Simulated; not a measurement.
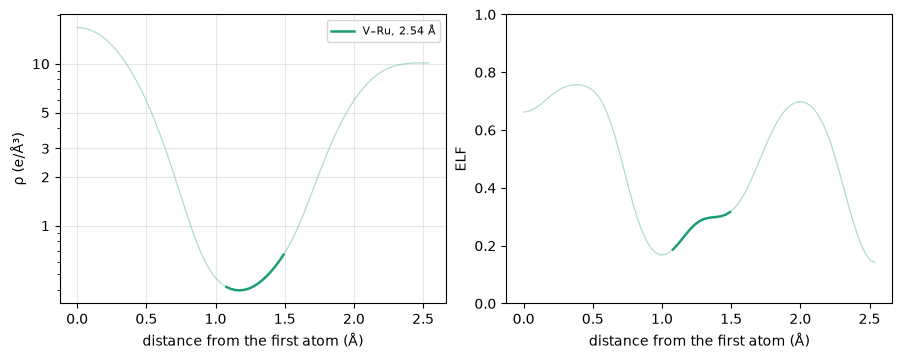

Figure 1: VRu. Valence charge density (pseudo) and electron localisation function along straight lines between neighbouring atoms. Thin, pale parts lie inside the atomic spheres.

Space group Pm-3m; changed on purpose from its base cell (volume × 0.98, shape and atoms relaxed); computed pressure about 6 GPa in this cell; computed without spin polarisation.

Method: DFT LDA, scalar-relativistic, plane waves, PAW.

In a PAW calculation such maps are meaningful between the atoms, not at the nuclei.

The calculation's input:

```
crystal:
  lattice:
    - [2.9315487191, 0.0, 0.0]
    - [0.0, 2.9315487191, 0.0]
    - [0.0, 0.0, 2.9315487191]
  atoms:
    - { symbol: V, position: [0.5, 0.5, 0.5] }
    - { symbol: Ru, position: [0.0, 0.0, 0.0] }
basis:
  ecutwfc: 420
kpoints:
  mp_grid: { grid: [14, 14, 14] }
hamiltonian:
  xc: lda
scf:
  occupations: { method: fermi_dirac, width: 0.15 }
output:
  forces: true
  stress: true
  eigenvalues: true
  write_density: true
  write_potential: true
  elf: true
  volumetric_format: npy
```

Command:

```sh
dft run input.yaml --threads 1 --pin off --max-ram 3072MiB --backend cpu --events-out ev --progress --plain --runs-dir out
```

Below, planes, directions and counts refer to the conventional cell (a = 2.93 Å, b = 2.93 Å, c = 2.93 Å, α = 90.00°, β = 90.00°, γ = 90.00°).

What can be read from the curves?

V–Ru (2.54 Å): ρ at the midpoint is about 0.42 e/Å³; the ELF is about 0.30 at the midpoint; no shared electron pair shows on this line.

Time and hardware: the LDA single point behind this (2 atoms in its input) took 4.2 s on one thread of Arm Neoverse V1, with a peak memory of 0.34 GiB. The host was shared, so the time is rough. The program was a development build.
